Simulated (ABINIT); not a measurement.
# Band structure of NaH

NaH, cubic, space group Fm3̄m (No. 225), with a = 4.773 Å. The plot shows bands taken from a PBE calculation by ABINIT (a plane-wave cutoff of 1034 eV). Dots are the computed points. Zero is the top of the valence band.

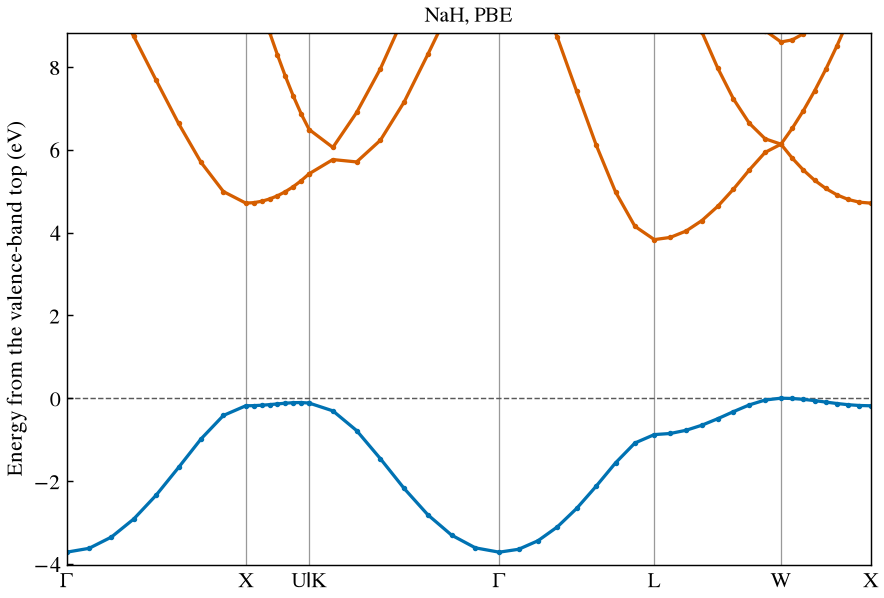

## Exercises

1. Where on the path is the highest filled state?
2. Where is the bottom of the conduction band?
3. Is the gap on this path direct, and how large is it?

## Answers

1. At W.
2. At L.
3. Indirect, 3.83 eV; the smallest vertical gap is 4.71 eV.

PBE as a rule gives too small a gap, so the measured one is probably larger.

Measured cost of this study's runs, whether or not they are used above (ABINIT, PBE, NaH, 2 atoms, cutoff 38 Ha), all on 4 MPI ranks of Intel Xeon Platinum 8375C at 2.90GHz (Ice Lake), shared host:

| run | k-mesh | wall time |
| --- | --- | --- |
| SCF | 8×8×8 | 6.6 s |
| bands | – | 4.8 s |

Each time is that of one step. Some steps read the files of earlier runs, which need not all be listed here.
